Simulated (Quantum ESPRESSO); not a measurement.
# Infrared lines of HfO₂

HfO₂ in the cubic space group Fm3̄m, a = 4.962 Å. The modes were computed with LDA in Quantum ESPRESSO (a plane-wave cutoff of 1252 eV and 8 × 8 × 8 k-points), at the computed lattice constants. Each line is drawn with a width of 10 cm⁻¹, chosen for the plot; the lines are those of transverse modes, and the longitudinal ones of polar modes lie higher.

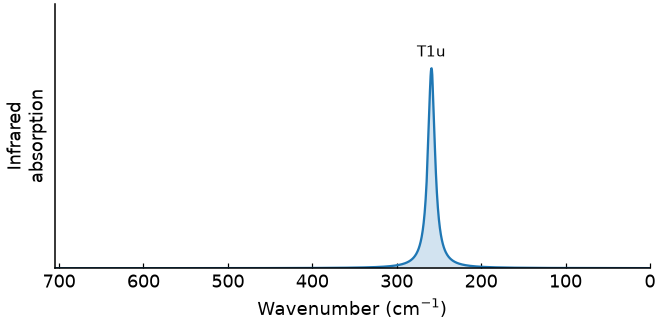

Of the 9 modes at the zone centre three are acoustic. The other 6 lie at two frequencies. Only the T1u mode at 258.8 cm⁻¹ shows in the infrared spectrum.

| frequency (cm⁻¹) | modes | symmetry | infrared (strongest = 100) |
| --- | --- | --- | --- |
| 258.8 | 3 | T1u | 100 |
| 611.6 | 3 | T2g | 0 |

Pure HfO₂ takes this form only at high temperature.

Measured cost of this study's runs, whether or not they are used above (LDA, HfO2, 3 atoms, k-mesh 8×8×8, cutoff 92 Ry), on shared hosts:

| program | run | hardware | wall time |
| --- | --- | --- | --- |
| Quantum ESPRESSO's pw.x | SCF | 4 MPI ranks of Arm Neoverse V1 | 19 s |
| Quantum ESPRESSO's ph.x | phonons by linear response | 4 MPI ranks of Arm Neoverse V1 | 4.8 min |
| Quantum ESPRESSO's dynmat.x | zone-centre modes, IR and Raman | 1 thread of Arm Neoverse V1 | 0.47 s |

Each time is that of one step. Some steps read the files of earlier runs, which need not all be listed here.

[This study's Quantum ESPRESSO runs used version 7.5.]
